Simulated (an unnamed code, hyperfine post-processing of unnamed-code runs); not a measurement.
# Reading the 17O spectrum of Li2MgMn3O8

Calculated values: DFT, PBEsol+U, plane-wave PAW, default files (PAW set soft_2), collinear spin, scalar-relativistic (unnamed code), contact and point-dipole shifts scaled to 320 K with Θ = 0 K (a pure Curie law); spin-only moments, above the ordering temperature.

```cif
data_structure
_symmetry_space_group_name_H-M 'P 1'
_symmetry_Int_Tables_number 1
_cell_length_a 5.9534
_cell_length_b 5.9534
_cell_length_c 5.9534
_cell_angle_alpha 58.727
_cell_angle_beta 58.727
_cell_angle_gamma 58.727
_cell_volume 144.86
loop_
_atom_site_label
_atom_site_type_symbol
_atom_site_fract_x
_atom_site_fract_y
_atom_site_fract_z
_atom_site_occupancy
Mn1 Mn 0.50000 0.00000 0.50000 1
Mn2 Mn 0.50000 0.50000 0.00000 1
Mn3 Mn 0.00000 0.50000 0.50000 1
Mg4 Mg 0.50000 0.50000 0.50000 1
O5 O 0.73476 0.73476 0.73476 1
O6 O 0.74648 0.29490 0.74648 1
O7 O 0.74648 0.74648 0.29490 1
O8 O 0.29490 0.74648 0.74648 1
O9 O 0.70510 0.25352 0.25352 1
O10 O 0.25352 0.25352 0.70510 1
O11 O 0.25352 0.70510 0.25352 1
O12 O 0.26524 0.26524 0.26524 1
Li13 Li 0.89061 0.89061 0.89061 1
Li14 Li 0.10939 0.10939 0.10939 1
```

17O MAS at 2.35 T (13.6 MHz), 62.5 kHz, 320 K; contact and dipolar shift alone, no orbital or quadrupolar part; lines under 1.5 % of the strongest are left out. Lines of the NMR spectrum (strongest = 100):

```csv
position (ppm),intensity
-2930.4,2.3
1675.5,100
1863.8,35
6281.5,2.6
```

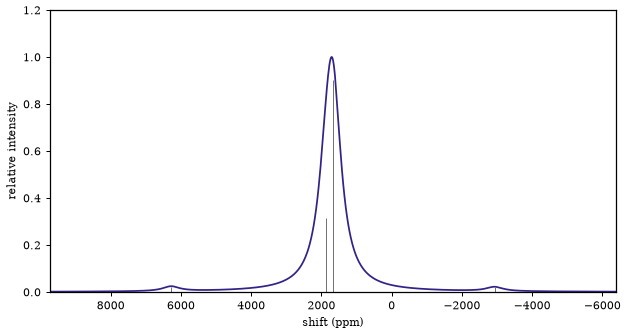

The NMR spectrum, broadened with Lorentzians of width 576 ppm; bars mark the lines.

Q: Find the isotropic shifts among the lines and assign them to the O sites.

Sidebands are spaced by 4606 ppm (the spinning rate over the resonance of 13.6 MHz). An isotropic line need not be the tallest: it is the area-weighted centre of its own family of sidebands, and the one that stays put when the rate is changed. Isotropic shifts: 1864 ppm for atom 5 and the 1 atom equivalent to it (bonded to 3 Mn at 1.96 Å), reduced anisotropy -896 ppm; 1676 ppm for atom 6 and the 5 atoms equivalent to it (bonded to 2 Mn at 1.92 Å), reduced anisotropy -2648 ppm. The families' total areas stand as 1:3, which settles the match.

The run (unnamed code, SCF and fields at the nuclei, PBEsol+U, spin-polarised, Li2MgMn3O8, 14 atoms, k-mesh 4×4×4, cutoff 420 eV) took 9.4 s on 4 threads of Arm Neoverse V1, shared host.

[Logs are printed without paths, hosts, clocks, repeated set-up lines and the standing remarks that a program may print on its own settings, such as how far it seeks lower states.]

[Hosts, paths, dates, database ids (printed as entryN), source tags and the programs' standing remarks are cut or masked in the printed files.]
